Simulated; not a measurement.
# Infrared spectrum of K₂Te from first principles

K₂Te, cubic, space group Fm3̄m (No. 225), a = 7.873 Å. The modes were computed with LDA by linear response (a plane-wave cutoff of 420 eV and 6 × 6 × 6 k-points), at the computed lattice constants. Each line is drawn with a width of 4 cm⁻¹, chosen for the plot; the lines are those of transverse modes, and the longitudinal ones of polar modes lie higher.

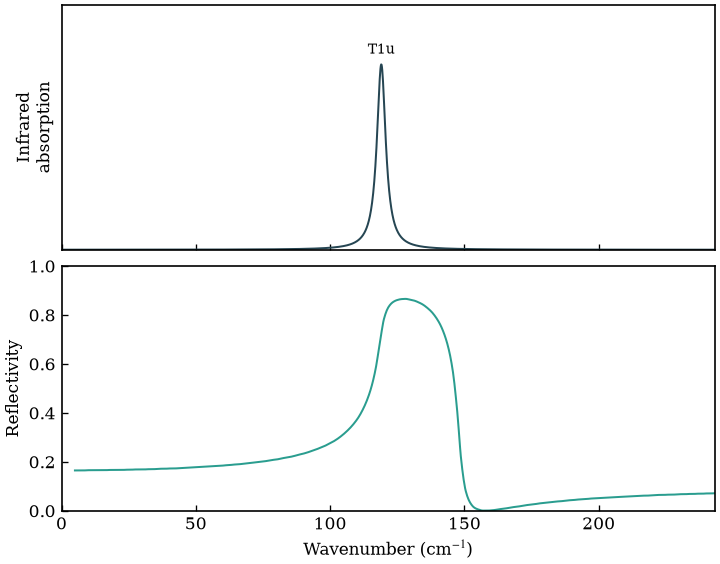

**At which wavenumber is the strongest infrared line?** 119.1 cm⁻¹.

**How many lines does the infrared spectrum show, counting those above 3 % of the strongest?** One, although there are 6 optical modes at the zone centre.

More than 80 % of the light is reflected from about 120 to 140 cm⁻¹: the reststrahlen band. The reflectivity treats each mode as an oscillator whose damping is assumed to be 2 % of its frequency.

Measured cost: 22 s on 4 threads of Arm Neoverse V2, shared host (DFPT phonons, LDA, K2Te, 3 atoms, k-mesh 6×6×6, cutoff 420 eV).
